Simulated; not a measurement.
# Relaxation around Br on the O site in MgO

Br on the O site in MgO, a crystal with space group Fm3̄m: charge state +1, in a supercell of 54 atoms. The atoms were relaxed with r²SCAN.

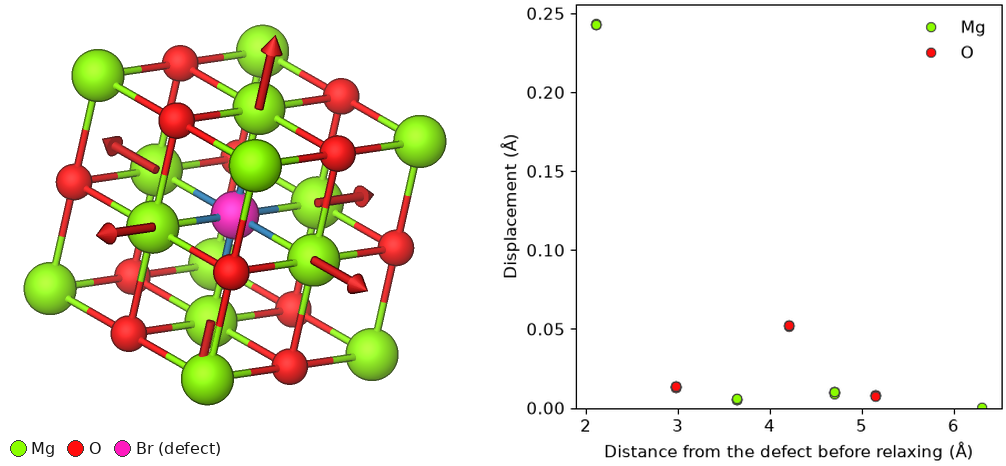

Left: the surroundings of the defect before relaxing, with arrows 6 times as long as the displacements. Right: how far each other atom moves.

The nearest neighbours of the Br atom are six Mg. Their distance from it grows from 2.10 to 2.35 Å on average. The largest displacement of another atom is 0.24 Å; beyond 4.5 Å, half the shortest distance between a defect and its periodic image, no atom moves by more than 0.02 Å.

Cost of the run (relaxation of atoms, r2SCAN, Mg27BrO26, 54 atoms, charge +1, k-mesh 1×1×1, cutoff 500 eV): 65 s of wall time on 4 threads of Arm Neoverse V1, shared host.
